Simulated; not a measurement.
**Single-point calculation of Ta2C**

System: Ta2C (3 atoms in the cell).
Method: DFT PBE, scalar-relativistic, plane waves, PAW, no spin polarisation.

The structure derives from an entry of the Crystallography Open Database. Figures and captions count atoms from 1; the log counts them from 0 in places.

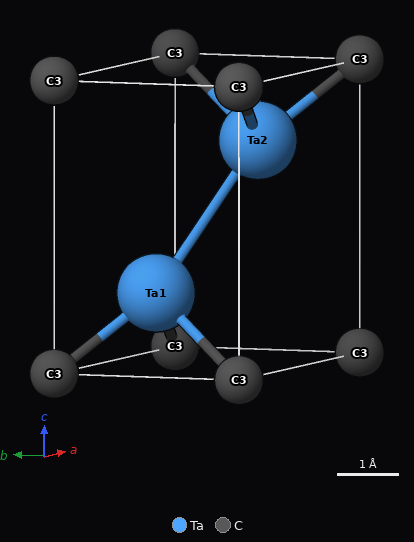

The structure (ball-and-stick view of the cell of the calculation, seen at an oblique angle; atoms are numbered from 1 in the order of the input). An atom can appear more than once, as a periodic image. Near neighbours in the periodic cell (some may lie outside the picture): Ta has 3 C at 2.18 Å and 12 Ta at 3.04 to 3.11 Å; C has 6 Ta at 2.18 Å.

Summary

- outcome: converged
- space group (tolerance 0.01 Å): P-3m1 (164)
- electrons treated: 30
- free energy: −20117.2925 eV
- Fermi energy: 18.565 eV
- gap on the k-point mesh: none (metallic)
- pressure: 3.86 GPa
- largest force (length of the vector): 0.452 eV/Å
- hardware: 2 threads of Arm Neoverse V2, 24 GiB of memory available, shared host
- wall time: 0.63 s (CPU time 1.1 s)
- peak memory: 0.29 GiB

Remarks

Spin–orbit coupling is left out, which matters for Ta.

Input
```yaml
crystal:
  lattice:
    - [3.1059007065, 0.0, 0.0]
    - [-1.5529503532, 2.6897889134, 0.0]
    - [0.0, 0.0, 4.9463999539]
  atoms:
    - { symbol: Ta, position: [0.3333333333, 0.6666666667, 0.25201] }
    - { symbol: Ta, position: [0.6666666667, 0.3333333333, 0.74799] }
    - { symbol: C, position: [0.0, 0.0, 0.0] }
basis:
  ecutwfc: 420
kpoints:
  mp_grid: { grid: [6, 6, 4] }
hamiltonian:
  xc: pbe
scf:
  occupations: { method: gaussian, width: 0.1 }
output:
  forces: true
  stress: true
  eigenvalues: true
```

Run as:
```bash
dft run input.yaml --threads 2 --pin off --max-ram 5120MiB --backend cpu --events-out ev --progress --plain --runs-dir out
```

Log
```
Engine: dft, aarch64-unknown-linux-gnu
Pseudopotentials: kind: paw
Pseudopotential: Ta, paw, valence charge 13, recommended cutoff 420 eV (normal), Ta.paw
Pseudopotential: C, paw, valence charge 4, recommended cutoff 420 eV (normal), C.paw
Functional definition: PBE
  parameter kappa = 0.804
  parameter beta = 0.06672455060314922
  exchange = pbe_x(kappa = kappa, mu = beta*pi^2/3)
  correlation = pbe_c(beta = beta)
Crystal: 3 atoms, lattice volume = 41.323 Å³
Basis set: ecut = 420 eV, 809 PW (Γ), exchange–correlation on 48×48×72 points (8 copies of the dense FFT grid, shifted against one another)
Bands: 19, of which v1, the nominal top of the filled ones, is band 15 counted from 1 (14 counted from 0)
Symmetry: 12 space group operations
Space group: P-3m1 (ITA 164), of the structure as read, at distance tolerance 3.5e-5 Å
k-points: 24 of 144
Non-local potential: Ta, projectors of the file, l = 0: 3, l = 1: 2, l = 2: 2, l = 3: 1
Non-local potential: C, projectors of the file, l = 0: 2, l = 1: 2, l = 2: 1
PAW form: soft (Blöchl's): semilocal exchange-correlation on the pseudo side does not see the compensation charge
PAW one-centre angular grid: Ta, 590 points (default); XC on 64 Gauss nodes
PAW one-centre angular grid: C, 110 points (default); XC on 64 Gauss nodes
Initial density: superposition of atomic densities (neutral atoms: chi_scale 0, normalization atom), corrected by the library's trained network
Initial wavefunctions: pseudopotential atomic-orbital guess
Functional: x = pbe(κ = 0.804, μ = 0.2195149727645171), c = pbe(β = 0.06672455060314922)
SCF iter   1: F=—  HF=-20117.299418 eV  |F-HF|=—  |Δ(HF+E_count)|=         —  Δρ=8.05e-3  dr2=2.69e-2  ethr=1.77e-3  ⟨swp⟩=5.2  Hψ=2089  notcnv=0
preconditioner: auto → Kerker (q_TF=auto, 2.586 Å⁻¹)  [metal: Δε(μ)=0.094 eV  Ē_g=7.216 eV  σ=0.100 eV  W_gap=0.48  n_scr=10 (ndim 8)  ℏωp=21.6 eV  f_vac=0.000  D(μ)=0.65/eV (n_scr^D=2)]
SCF iter   2: F=—  HF=-20117.293618 eV  |F-HF|=—  |Δ(HF+E_count)|=   5.80e-3  Δρ=3.70e-3  dr2=4.80e-3  ethr=8.96e-5  ⟨swp⟩=1.2  Hψ=654  notcnv=0
SCF iter   3: F=—  HF=-20117.292720 eV  |F-HF|=—  |Δ(HF+E_count)|=   8.98e-4  Δρ=1.28e-3  dr2=7.37e-4  ethr=1.60e-5  ⟨swp⟩=2.0  Hψ=502  notcnv=0
SCF iter   4: F=—  HF=-20117.292551 eV  |F-HF|=—  |Δ(HF+E_count)|=   1.69e-4  Δρ=1.53e-4  dr2=9.83e-6  ethr=2.46e-6  ⟨swp⟩=2.0  Hψ=541  notcnv=0
SCF iter   5: F=—  HF=-20117.292546 eV  |F-HF|=—  |Δ(HF+E_count)|=   4.86e-6  Δρ=3.37e-5  dr2=4.26e-7  ethr=3.28e-8  ⟨swp⟩=2.0  Hψ=623  notcnv=0
SCF iter   6: F=-20117.292546 eV  HF=-20117.292546 eV  |F-HF|=9.90e-10  |Δ(HF+E_count)|=   7.01e-8  Δρ=5.40e-6  dr2=9.23e-9  ethr=3.33e-10  ⟨swp⟩=5.8  Hψ=2048  notcnv=0
SCF 1 converged in 6 iterations: F = -20117.292546 eV  dr2 = 9.23e-9
  greatest PAW one-centre occupation: 0.999 electrons in one spin orbital (limit 2), on the Ta atom at site 1 (counted from 0), in its partial waves of l = 0
```

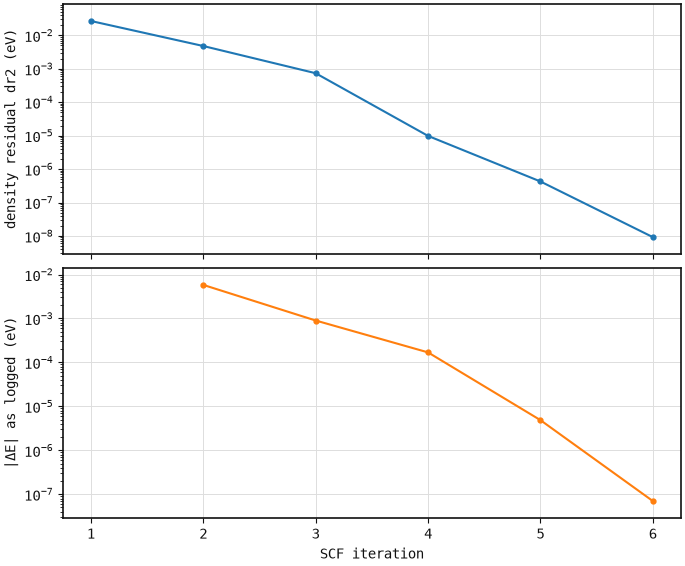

Convergence of the self-consistent field: density residual dr2 and size of the energy change against the SCF iteration. The residual falls at every step.

```
SCF converged after 6 iterations
Free energy (F): -20117.292546 eV
Harris-Foulkes:  -20117.292546 eV  (|F-HF|=9.90e-10)
Internal energy: -20117.289696 eV  (E = F + TS)
E sigma→0 (E₀):  -20117.291121 eV
Entropy (-TS):   -0.002850 eV (-0.950 meV/atom)
Fermi energy:    18.565494 eV
--- Per-component energies (eV) ---
  E_band       = -191.037429
  E_kinetic    = 822.032633
  E_local      = -1188.938549  (includes V_loc(G=0)·N_el)
  E_nonlocal   = 54.939048
  E_hartree    = 411.790945
  E_xc         = -486.605452
  E_vxc        = -469.792317  (∫ρ·V_xc dr)
  E_paw        = -16892.427477  (= ΣΔE_a)
  E_vpaw       = -232.859001  (= ΣTr[D̂ρ^β])
  E_aug_tail   = 0.000281  (compensation charges beyond the density's cutoff)
  E_ewald      = -2838.081125
  E_smearing   = -0.002850  (= −TS)
  E_closure    = -0.000000  (closes the sum)
  Σ components = -20117.292546   (vs F -20117.292546, Δ=0.00e0)
--- Forces (eV/Å), atoms counted from 1 ---
  atom   1  Ta     0.00000000    -0.00000000     0.45235083
  atom   2  Ta    -0.00000000     0.00000000    -0.45235083
  atom   3  C      0.00000000     0.00000000     0.00000000
  max |Σ_I F_I| component: 1.67e-16 eV/Å
--- Stress (GPa, compression-positive) ---
        3.966471       0.000000      -0.000000
        0.000000       3.966471      -0.000000
       -0.000000      -0.000000       3.637017
  P = ⅓ Tr σ = 3.8567 GPa (38.567 kbar)
--- Band table (eV; the first three rows and the last of 24) ---
  k-point 0: bands = ["-49.3082", "-49.2409", "-16.2932", "-15.6167", "-15.6167", "-15.5065", "-15.5065", "-15.4212", "5.5024", "11.6714", "14.8941", "14.8941", "15.4473", "18.5047", "19.0269", "19.0269", "19.6533", "19.6533", "20.8941"]
  k-point 1: bands = ["-49.2984", "-49.2508", "-16.1737", "-15.6008", "-15.6008", "-15.5553", "-15.5226", "-15.5226", "5.7279", "11.2748", "14.7679", "14.7679", "15.8455", "17.9008", "18.5770", "18.5770", "20.3076", "20.3076", "21.6119"]
  k-point 2: bands = ["-49.2747", "-49.2746", "-15.9100", "-15.8336", "-15.5665", "-15.5665", "-15.5570", "-15.5570", "5.9813", "10.8636", "14.6569", "14.6569", "16.7265", "16.9100", "18.2501", "18.2501", "21.4478", "21.4478", "21.9874"]
  k-point 23: bands = ["-49.2337", "-49.2337", "-16.1222", "-16.1222", "-16.0090", "-15.9673", "-15.5774", "-15.5774", "7.4384", "12.7740", "12.7740", "14.3584", "16.9833", "17.3652", "17.3652", "19.7821", "20.8825", "20.8825", "23.6227"]
```

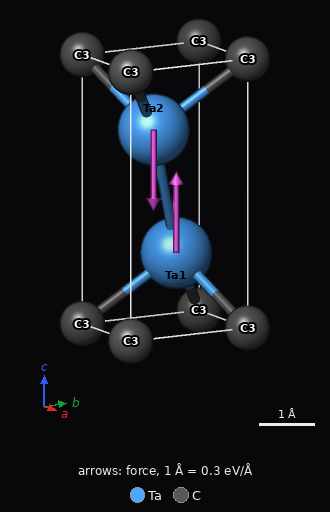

Forces on the atoms as pink arrows (ball-and-stick view of the cell of the calculation, seen slightly off an axis; atoms are numbered from 1 in the order of the input). The largest act on Ta1, Ta2 (0.45 eV/Å). The geometry is not a stationary point of this energy.
